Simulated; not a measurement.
# Al₂Au: reflectivity from infrared to ultraviolet

Al₂Au in the cubic space group Fm3̄m, with a = 6.000 Å. The program computed the response with r²SCAN, from independent transitions between the bands, on a mesh of 10 × 10 × 10 k-points. The carriers enter as a Drude term with a damping of 0.05 eV, which is set by hand.

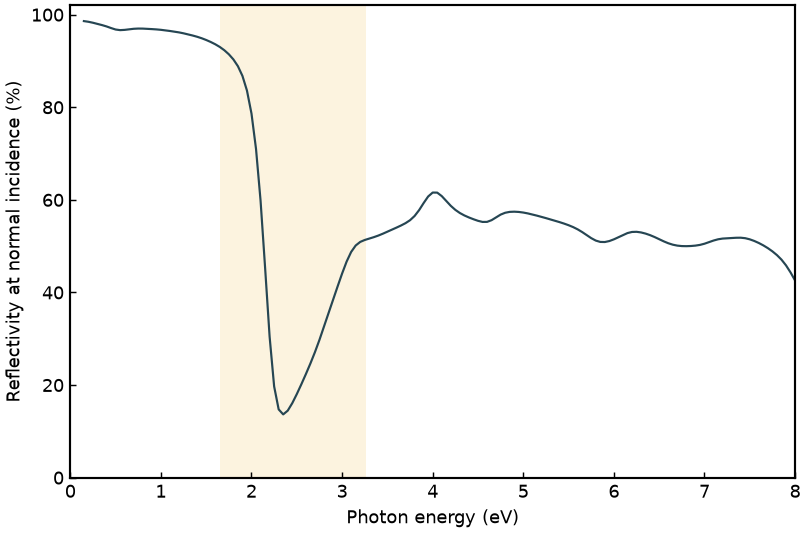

At 0.5 eV the metal reflects 97 % of the light. Within the visible range (shaded) the value runs between 14 and 93 %. The carriers alone would have a plasma energy of 7.7 eV; transitions between bands shape the curve as well.

Local fields are left out. Spin–orbit coupling, sizeable for Au, isn't included.

Run time: 16 s on 4 threads of Intel Xeon Platinum 8488C (Sapphire Rapids), shared host (SCF and optical response, r2SCAN, Al2Au, 3 atoms, k-mesh 9×9×9, cutoff 500 eV, dense mesh 10×10×10).
